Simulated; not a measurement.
# LaCoO3 (Pm-3m): from the cell to its phonons

Wanted: vibrations and spectra of LaCoO3 (Pm-3m); the cell is already relaxed. After the zone centre comes a 2×2×2 q mesh on a 12×12×12 k mesh.

Calculated with an electronic-structure code; DFT PBEsol, scalar-relativistic, plane waves, PAW; PAW set soft_1.

## Step 1: The starting structure

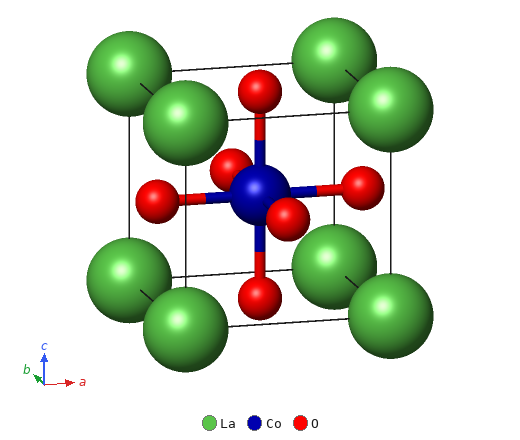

The starting structure, seen slightly off an axis (lanthanum green, cobalt blue, oxygen red). Some periodic images of atoms are drawn too.

Structure file:

```cif
data_structure
_symmetry_space_group_name_H-M 'P 1'
_symmetry_Int_Tables_number 1
_cell_length_a 3.7631
_cell_length_b 3.7631
_cell_length_c 3.7631
_cell_angle_alpha 90.000
_cell_angle_beta 90.000
_cell_angle_gamma 90.000
_cell_volume 53.29
loop_
_atom_site_label
_atom_site_type_symbol
_atom_site_fract_x
_atom_site_fract_y
_atom_site_fract_z
_atom_site_occupancy
La1 La 0.00000 0.00000 0.00000 1
Co2 Co 0.50000 0.50000 0.50000 1
O3 O 0.50000 0.50000 0.00000 1
O4 O 0.00000 0.50000 0.50000 1
O5 O 0.50000 0.00000 0.50000 1
```

## Step 2: Modes at Γ

The cell comes from relaxations at this level that are not shown. The zone centre comes first: it holds the modes that light can see, as far as symmetry allows. No field response is asked, since the mesh shows no gap.

Input file input.yaml:

```yaml
crystal:
  lattice:
    - [3.7631097361, 0.0, 0.0]
    - [0.0, 3.7631097361, 0.0]
    - [0.0, 0.0, 3.7631097361]
  atoms:
    - { symbol: La, position: [0.0, 0.0, 0.0] }
    - { symbol: Co, position: [0.5, 0.5, 0.5] }
    - { symbol: O, position: [0.5, 0.5, 0.0] }
    - { symbol: O, position: [0.0, 0.5, 0.5] }
    - { symbol: O, position: [0.5, 0.0, 0.5] }
kpoints:
  mp_grid: { grid: [12, 12, 12] }
hamiltonian:
  xc: pbesol
  pseudopotentials: { kind: paw, paw: { folder: soft_1 }, xc_functional: pbe }
scf:
  occupations: { method: methfessel_paxton, width: 0.2 }
output:
  eigenvalues: true
phonons:
  method: dfpt
```

Run with:

```
> dft run input.yaml --threads 4 --pin off --max-ram 10240MiB --backend cpu --events-out ev --progress --plain --runs-dir out
```

Numbers of over 12 decimals in the logs are rounded to 6 here.

The program printed:

```text
zone centre: on kpoints.mp_grid the ground state, and the responses unless they are solved on pairs of k-points, stand on 343 of the mesh's 1728 k-points, reduced under 8 symmetry operations, with k and −k counted as one. Each operation leaves every solved displacement unchanged or reverses it
Engine: dft, x86_64-unknown-linux-gnu
Pseudopotentials: kind: paw
Pseudopotential: La, paw, valence charge 11, recommended cutoff 420 eV (normal), soft_1/La.paw
Pseudopotential: Co, paw, valence charge 17, recommended cutoff 420 eV (normal), soft_1/Co.paw
Pseudopotential: O, paw, valence charge 6, recommended cutoff 420 eV (normal), soft_1/O.paw
Functional definition: PBEsol
  exchange = pbesol_x
  correlation = pbesol_c
Crystal: 5 atoms, lattice volume = 53.289 Å³
Basis set: ecut = 420 eV, 1021 PW (Γ), exchange–correlation on 54×54×54 points (8 copies of the dense FFT grid, shifted against one another)
Bands: 28, of which v1, the nominal top of the filled ones, is band 23 counted from 1 (22 counted from 0)
Symmetry: 48 space group operations
k-points: 343 of 1728 (irreducible under 8 space group operations)
Non-local potential: La, projectors of the file, l = 0: 3, l = 1: 2, l = 2: 2, l = 3: 3
Non-local potential: Co, projectors of the file, l = 0: 3, l = 1: 2, l = 2: 3, l = 3: 1
Non-local potential: O, projectors of the file, l = 0: 2, l = 1: 2, l = 2: 1
PAW form: soft (Blöchl's): semilocal exchange-correlation on the pseudo side does not see the compensation charge
PAW frozen core: La, regenerated for the run's functional, and the local potential with it (the file was generated under x = pbe(κ = 0.804, μ = 0.219515), c = pbe(β = 0.066725))
PAW frozen core: Co, regenerated for the run's functional, and the local potential with it (the file was generated under x = pbe(κ = 0.804, μ = 0.219515), c = pbe(β = 0.066725))
PAW frozen core: O, regenerated for the run's functional, and the local potential with it (the file was generated under x = pbe(κ = 0.804, μ = 0.219515), c = pbe(β = 0.066725))
PAW one-centre angular grid: La, 590 points (default); XC on 64 Gauss nodes
PAW one-centre angular grid: Co, 590 points (default); XC on 64 Gauss nodes
PAW one-centre angular grid: O, 110 points (default); XC on 64 Gauss nodes
Initial density: superposition of atomic densities (chi_scale 0.1, normalization cell, long waves kept (reshape's long-wave potential 0.00 eV rms))
Initial wavefunctions: pseudopotential atomic-orbital guess
Functional: x = pbesol(κ = 0.804, μ = 0.123457), c = pbesol(β = 0.046)
SCF iter   1: F=—  HF=-12942.210777 eV  |F-HF|=—  |Δ(HF+E_count)|=         —  Δρ=1.90e-1  dr2=1.41e1  ethr=3.10e-3  ⟨swp⟩=4.3  Hψ=34571  notcnv=0
preconditioner: auto → Kerker (q_TF=auto, 2.662 Å⁻¹)  [metal: Δε(μ)=0.005 eV  Ē_g=9.593 eV  σ=0.200 eV  W_gap=0.02  n_scr=18 (ndim 8)  ℏωp=30.5 eV  f_vac=0.000  D(μ)=5.33/eV (n_scr^D=80)]
SCF iter   2: F=—  HF=-12941.083983 eV  |F-HF|=—  |Δ(HF+E_count)|=    1.13e0  S|Δr|=    0.00e0  Δρ=9.10e-2  dr2=3.36e0  ethr=3.10e-3  ⟨swp⟩=2.2  Hψ=18059  notcnv=0  defer=108
SCF iter   3: F=—  HF=-12940.751214 eV  |F-HF|=—  |Δ(HF+E_count)|=   3.33e-1  S|Δr|=    0.00e0  Δρ=1.91e-2  dr2=2.17e-1  ethr=3.10e-3  ⟨swp⟩=2.3  Hψ=13638  notcnv=0  defer=99
SCF iter   4: F=—  HF=-12940.725478 eV  |F-HF|=—  |Δ(HF+E_count)|=   2.57e-2  S|Δr|=    0.00e0  Δρ=5.41e-3  dr2=2.24e-2  ethr=4.72e-4  ⟨swp⟩=2.0  Hψ=12666  notcnv=0  defer=86
SCF iter   5: F=—  HF=-12940.723335 eV  |F-HF|=—  |Δ(HF+E_count)|=   2.14e-3  S|Δr|=    0.00e0  Δρ=2.74e-3  dr2=1.94e-3  ethr=4.87e-5  ⟨swp⟩=2.7  Hψ=16491  notcnv=0  defer=95
SCF iter   6: F=—  HF=-12940.722666 eV  |F-HF|=—  |Δ(HF+E_count)|=   6.70e-4  S|Δr|=    0.00e0  Δρ=6.35e-4  dr2=2.71e-4  ethr=4.21e-6  ⟨swp⟩=2.0  Hψ=17465  notcnv=0  defer=101
SCF iter   7: F=—  HF=-12940.722630 eV  |F-HF|=—  |Δ(HF+E_count)|=   3.54e-5  S|Δr|=    0.00e0  Δρ=1.82e-4  dr2=3.79e-5  ethr=5.89e-7  ⟨swp⟩=2.0  Hψ=12964  notcnv=0  defer=101
SCF iter   8: F=—  HF=-12940.722626 eV  |F-HF|=—  |Δ(HF+E_count)|=   3.67e-6  S|Δr|=    0.00e0  Δρ=4.74e-5  dr2=1.17e-6  ethr=8.24e-8  ⟨swp⟩=2.1  Hψ=14015  notcnv=0  defer=95
SCF iter   9: F=—  HF=-12940.722625 eV  |F-HF|=—  |Δ(HF+E_count)|=   1.58e-6  S|Δr|=    0.00e0  Δρ=1.07e-5  dr2=3.77e-8  ethr=2.55e-9  ⟨swp⟩=2.1  Hψ=15610  notcnv=0  defer=86
SCF iter  10: F=—  HF=-12940.722625 eV  |F-HF|=—  |Δ(HF+E_count)|=   2.26e-9  S|Δr|=    0.00e0  Δρ=1.65e-6  dr2=1.64e-9  ethr=8.19e-11  ⟨swp⟩=2.0  Hψ=15773  notcnv=0  defer=86
SCF iter  11: F=—  HF=-12940.722625 eV  |F-HF|=—  |Δ(HF+E_count)|=  2.62e-10  S|Δr|=    0.00e0  Δρ=3.93e-7  dr2=6.17e-11  ethr=3.56e-12  ⟨swp⟩=2.0  Hψ=15276  notcnv=0  defer=86
SCF iter  12: F=-12940.722625 eV  HF=-12940.722625 eV  |F-HF|=1.82e-12  |Δ(HF+E_count)|=  1.27e-11  S|Δr|=    0.00e0  Δρ=5.02e-8  dr2=1.25e-12  ethr=1.00e-12  ⟨swp⟩=7.7  Hψ=47506  notcnv=0
the search or the solves at the SCF's close seem to have found levels that the self-consistency loop had missed (the run counts 3). By its estimate they hold under 1e-12 electrons; where the run keeps them, the occupations were computed again with them
SCF 1 converged in 12 iterations: F = -12940.722625 eV  dr2 = 1.25e-12
  greatest PAW one-centre occupation: 1.000 electrons in one spin orbital (limit 2), on the Co atom at site 1 (counted from 0), in its partial waves of l = 1
DFPT response loops at Γ: preconditioner auto → Kerker (q_TF=auto, 2.662 Å⁻¹) (partly filled bands, converged f_vac=0.000); β = 1.00, the filter's whole step (`scf.mixing.beta` (0.50) is not read by the response loops under this deck's `scf.mixing.preconditioner`; to damp them name `kerker` or `kerker_dos`, under which they read `scf.mixing.beta`, and type it under 1.00, their step now; both keys bind the ground state too); Broyden in place of MSR1
SCF converged after 12 iterations
Stability not checked: this state was not tested for a lower state beside it, because cold or Methfessel-Paxton smearing, or corrected tetrahedra, fill the levels in a way that the test cannot read (fill_not_monotonic; see scf.lower_state_search)
Free energy (F): -12940.722625 eV
Harris-Foulkes:  -12940.722625 eV  (|F-HF|=1.82e-12)
Internal energy: -12940.732787 eV  (E = F + TS)
E sigma→0 (E₀):  -12940.725165 eV
Entropy (-TS):   0.010162 eV (2.032 meV/atom)
Fermi energy:    14.502668 eV
Step filling:    the computed levels leave a gap of 0.0133 eV = 0.1 smearing widths at the electron count; against every level under it full and every level over it empty, smearing changes F+E_penalty+E_count by +4.749 meV and its σ→0 estimate by +2.209 meV
--- Per-component energies (eV) ---
  E_band       = -219.725408
  E_kinetic    = 984.732343
  E_local      = -4694.203628  (includes V_loc(G=0)·N_el)
  E_nonlocal   = 683.701651
  E_hartree    = 2049.060317
  E_xc         = -447.742642
  E_vxc        = -538.231796  (∫ρ·V_xc dr)
  E_paw        = -7336.536194  (= ΣΔE_a)
  E_vpaw       = -753.846771  (= ΣTr[D̂ρ^β])
  E_aug_tail   = 0.002207  (compensation charges beyond the density's cutoff)
  E_ewald      = -4180.210161
  E_core_change = 0.463320  (= ΣΔE_core)
  E_smearing   = 0.010162  (= −TS)
  E_closure    = 0.000000  (closes the sum)
  Σ components = -12940.722625   (vs F -12940.722625, Δ=0.00e0)
--- Band table (eV; the first three rows and the last of 343) ---
  k-point 0: bands = [... 19 lower, 12.6496, 12.8774, 12.8774, 12.8774, 13.9334, 13.9334, 16.7153, 16.7153, ... 1 higher]
  k-point 1: bands = [... 19 lower, 12.5826, 12.6537, 13.0712, 13.0712, 13.9367, 14.2574, 16.8277, 16.8629, ... 1 higher]
  k-point 2: bands = [... 19 lower, 12.4514, 12.6650, 13.4406, 13.4406, 13.9435, 14.7993, 17.1126, 17.2299, ... 1 higher]
  k-point 342: bands = [... 19 lower, 12.9145, 14.7908, 14.7908, 14.7908, 17.8713, 17.8713, 17.8713, 18.0739, ... 1 higher]
--- Phonons (Γ-DFPT): 4 representative perturbations + reference, on 343 of 1728 k-points (Σ response iterations 15) ---
  k mesh reduced under 8 symmetry operations, with k and −k counted as one. Each operation leaves every solved displacement unchanged or reverses it
  ASR residual: 3.930e-5 → 0.000e0 eV/Å²; symmetrization residual: 4.185e-6 eV/Å²
  ASR residual per site (eV/Å²): 1.64e-5 3.93e-5 1.46e-5 1.46e-5 1.46e-5
  Γ frequencies (cm⁻¹): 0.00 0.00 0.00 43.33 43.33 43.33 126.31 126.31 126.31 185.12 185.12 185.12 577.49 577.49 577.49
  non-analytic LO–TO correction: not included (Born effective charges unavailable; polar crystals: no LO–TO splitting at Γ)
```

Elapsed: 2.1 min, on 4 threads of Intel Xeon Platinum 8259CL at 2.50GHz (Skylake/Cascade Lake), shared host; peak memory 2.1 GiB.

In the SCF lines HF is the Harris–Foulkes energy and dr2 the Hartree energy of the density residual, in eV; the loop may stop once dr2 is under the threshold and the program's other checks hold. Hψ counts applications of the Hamiltonian.

This run has no spin polarisation, although Co can carry a moment.

This step gave:

* volume per atom: 10.66 Å³
* gap on the k-mesh: 0 eV
* sum-rule residual before enforcement: 3.93e-5 eV/Å²
* point group: m-3m
* highest optical zone-centre mode (no LO-TO term): 577.5 cm⁻¹
* lowest optical zone-centre mode: 43.33 cm⁻¹

Patterns of degenerate modes are one choice out of their space. Modes at Γ, with each element's share of the kinetic energy:

```csv
mode,frequency (cm⁻¹),symmetry,La %,Co %,O %
1,0.0,acoustic,57,24,20
2,0.0,acoustic,57,24,20
3,0.0,acoustic,57,24,20
4,43.3,T2u,0,0,100
5,43.3,T2u,0,0,100
6,43.3,T2u,0,0,100
7,126.3,T1u,37,8,55
8,126.3,T1u,37,8,55
9,126.3,T1u,37,8,55
10,185.1,T1u,7,59,35
11,185.1,T1u,7,59,35
12,185.1,T1u,7,59,35
13,577.5,T1u,0,9,91
14,577.5,T1u,0,9,91
15,577.5,T1u,0,9,91
```

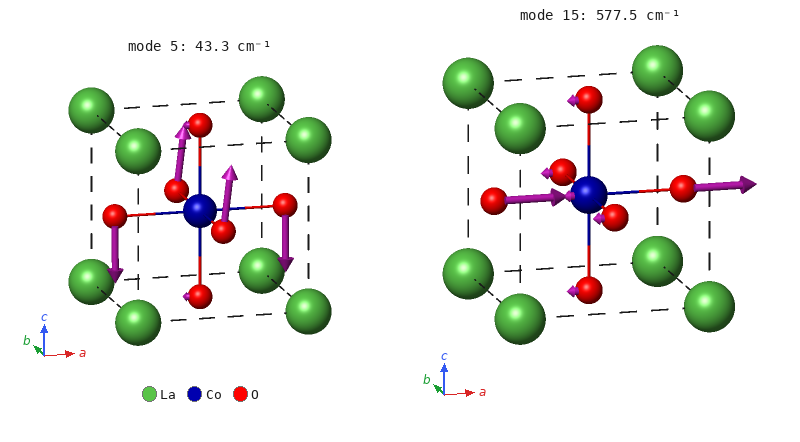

Displacement patterns of modes 5 and 15 at Γ; arrows are exaggerated. Some periodic images of atoms are drawn too.

Before it was imposed, the acoustic sum rule was missed by 3.9e-5 eV/Å². Small misses are needed for a sound result but don't prove that mesh and cutoff are converged. The lowest optical mode is real, 43.3 cm⁻¹.

## Step 3: Response at finite wavevector

Stability and thermal properties need the whole zone. Linear response on a 2×2×2 q mesh gives force constants as far as a supercell of that size would.

input.yaml, as its differences from that of step 2:

```diff
@@ -22 +22,8 @@
   method: dfpt
+  qmesh: [2, 2, 2]
+  temperatures: { t_max: 1000, t_step: 50 }
+  qpath:
+    path:
+      - [[0.0, 0.0, 0.0], [0.0, 0.5, 0.0], [0.5, 0.5, 0.0], [0.0, 0.0, 0.0], [0.5, 0.5, 0.5], [0.0, 0.5, 0.0]]
+      - [[0.5, 0.5, 0.5], [0.5, 0.5, 0.0]]
+    npoints: 10
```

The program printed:

```text
[...]
Crystal: 5 atoms, lattice volume = 53.289 Å³
Basis set: ecut = 420 eV, 1021 PW (Γ), exchange–correlation on 54×54×54 points (8 copies of the dense FFT grid, shifted against one another)
Bands: 28, of which v1, the nominal top of the filled ones, is band 23 counted from 1 (22 counted from 0)
Symmetry: 48 space group operations
k-points: 84 of 1728
[...]
SCF iter   1: F=—  HF=-12942.210798 eV  |F-HF|=—  |Δ(HF+E_count)|=         —  Δρ=1.90e-1  dr2=1.41e1  ethr=3.10e-3  ⟨swp⟩=4.2  Hψ=8442  notcnv=0
[...]
SCF iter  12: F=-12940.722625 eV  HF=-12940.722625 eV  |F-HF|=3.64e-12  |Δ(HF+E_count)|=  9.09e-12  S|Δr|=    0.00e0  Δρ=5.03e-8  dr2=1.25e-12  ethr=1.00e-12  ⟨swp⟩=7.9  Hψ=11698  notcnv=0
[...]
SCF 1 converged in 12 iterations: F = -12940.722625 eV  dr2 = 1.25e-12
[...]
iter 1 solved again at ethr=4.49e-8 eV; its pass at ethr=3.10e-3 eV (dr2=2.07e-5 eV) is discarded
SCF iter   1: F=—  HF=-12940.722625 eV  |F-HF|=—  |Δ(HF+E_count)|=         —  Δρ=6.22e-7  dr2=1.55e-10  ethr=4.49e-8  ⟨swp⟩=3.4  Hψ=15629  notcnv=0
eigensolver tolerance schedule: the retry pair's looser diagonalisation over-reported the residual by 133585.09 of it (diagonalisation noise at an unbounded share of the residual, at the tolerance the schedule requests for it); recorded, not acted on — ethr = c·dr2/N_el stays at c = 1.0e-1
[...]
SCF iter   2: F=—  HF=-12940.722625 eV  |F-HF|=—  |Δ(HF+E_count)|=   4.33e-7  S|Δr|=    0.00e0  Δρ=3.76e-7  dr2=4.49e-11  ethr=1.00e-12  ⟨swp⟩=3.8  Hψ=6771  notcnv=0
[...]
SCF iter   4: F=-12940.722625 eV  HF=-12940.722625 eV  |F-HF|=1.82e-12  |Δ(HF+E_count)|=  3.64e-12  S|Δr|=    0.00e0  Δρ=8.57e-8  dr2=2.48e-12  ethr=1.00e-12  ⟨swp⟩=2.9  Hψ=5590  notcnv=0
SCF 2 converged in 4 iterations: F = -12940.722625 eV  dr2 = 2.48e-12
phonons: the bands overlap, so this run is a metal and interpolates without the dipole-dipole term. If the crystal is really an insulator or semiconductor, its LO-TO splitting is missing
NSCF: frozen V_eff on 84 k-points
[...]
DFPT response loops at q = (0, 0, 0) (fractional): preconditioner auto → Kerker (q_TF=auto, 2.662 Å⁻¹) (partly filled bands, converged f_vac=0.000); β = 1.00, the filter's whole step (`scf.mixing.beta` (0.50) is not read by the response loops under this deck's `scf.mixing.preconditioner`; to damp them name `kerker` or `kerker_dos`, under which they read `scf.mixing.beta`, and type it under 1.00, their step now; both keys bind the ground state too); Broyden in place of MSR1
[...]
SCF converged after 12 iterations
[...]
Free energy (F): -12940.722625 eV
[...]
Internal energy: -12940.732787 eV  (E = F + TS)
E sigma→0 (E₀):  -12940.725165 eV
Entropy (-TS):   0.010162 eV (2.032 meV/atom)
Fermi energy:    14.502668 eV
[...]
--- Band table (eV; the first three rows and the last of 84) ---
  k-point 0: bands = [... 19 lower, 12.6496, 12.8774, 12.8774, 12.8774, 13.9334, 13.9334, 16.7153, 16.7153, ... 1 higher]
  k-point 1: bands = [... 19 lower, 12.5826, 12.6537, 13.0712, 13.0712, 13.9367, 14.2574, 16.8277, 16.8629, ... 1 higher]
  k-point 2: bands = [... 19 lower, 12.4514, 12.6650, 13.4406, 13.4406, 13.9435, 14.7993, 17.1126, 17.2299, ... 1 higher]
  k-point 83: bands = [... 19 lower, 12.9145, 14.7908, 14.7908, 14.7908, 17.8713, 17.8713, 17.8713, 18.0739, ... 1 higher]
--- Phonons (Γ-DFPT): 4 representative perturbations + reference (Σ response iterations 15) ---
  ASR residual: 3.873e-5 → 0.000e0 eV/Å²; symmetrization residual: 3.700e-6 eV/Å²
  ASR residual per site (eV/Å²): 1.67e-5 3.87e-5 1.58e-5 1.58e-5 1.58e-5
[...]
--- Phonons (arbitrary-q DFPT): 4 irreducible q on the 2×2×2 mesh ---
  q = [0.0000, 0.0000, 0.0000] (star 1, of the zone-centre solve; hermiticity 4.39e-7, symmetrization 1.12e-12): -0.00 -0.00 0.00 43.33 43.33 43.33 126.31 126.31 126.31 185.12 185.12 185.12 577.49 577.49 577.49
  q = [0.0000, 0.0000, -0.5000] (star 3, 9 solved perturbations in 2646 linear systems a pass and spin channel, the states on 343 of 1728 k-point pairs; hermiticity 3.27e-7, symmetrization 1.40e-12): 86.43 86.43 131.19 131.19 152.89 152.89 167.49 177.04 214.56 214.56 277.06 353.29 571.60 571.60 656.23
[...]
sum rule: each row above includes the acoustic sum rule's correction from the zone centre's row sums; it moved no ω² by more than (0.52 cm⁻¹)²
  mesh force constants: q→R imaginary residual 1.13e-17; ASR residual 3.873e-5 → 0.000e0 eV/Å²; symmetrization residual 1.421e-14 eV/Å²
  interpolated dispersion: 62 rows × 15 modes
  density of states and harmonic sums: on the 16×16×16 q-mesh, interpolated from the force constants of a 2×2×2 supercell (no non-analytic term)
  largest difference from the sums on the solved wave vectors: F 8.32e-2 eV, S 1.14e-4 and C_V 3.83e-5 eV/K
  zero-point energy: 0.242902 eV/cell   skipped modes (ω ≤ 0): 244, of them read as no rigid motion or as one in doubt: 241 (1.480e0 modes/cell left out, lowest -222.95 cm⁻¹)   left out of the sums: 9.87e-2 of the cell's modes: C_V's classical limit lies that fraction below 3 k_B per atom; for a crystal, a wire or a layer, F and S can be off by more, and a phonons.interpolated_qmesh denser along its periods is the remedy for the sampling
```

The job ended after 9.3 min (4 threads; peak memory 1.9 GiB; 35 min of CPU time).

Numbers from this step:

```yaml
sum_rule_residual_before_enforcement: 3.87e-5 eV/Å²
lowest_frequency_on_the_path: -223.0 cm⁻¹
highest_frequency: 710.5 cm⁻¹
lowest_mode_on_the_q_mesh_acoustic_ones_at_the_zone_centre_apart: -222.9 cm⁻¹
```

Frequencies (cm⁻¹) solved at each irreducible wavevector; negative means imaginary. Frequencies by wavevector, by row:

```csv
q in reciprocal lattice units,star,mode 1,mode 2,mode 3,mode 4,mode 13,mode 14,mode 15
0 0 0,1,0,0,0,43.3,577.5,577.5,577.5
0 0 -0.5,3,86.4,86.4,131.2,131.2,571.6,571.6,656.2
0 -0.5 -0.5,3,-196.6,67.5,67.5,81,563.5,632.1,684
-0.5 -0.5 -0.5,1,-222.9,-222.9,-222.9,115.3,627.3,627.3,710.5
```

(Part 1 of 2 ends here.)

[Logs are printed without paths, hosts, clocks, repeated set-up lines and the standing remarks that a program may print on its own settings, such as how far it seeks lower states.]

[Hosts, paths, dates, database ids (printed as entryN), source tags and the programs' standing remarks are cut or masked in the printed files.]
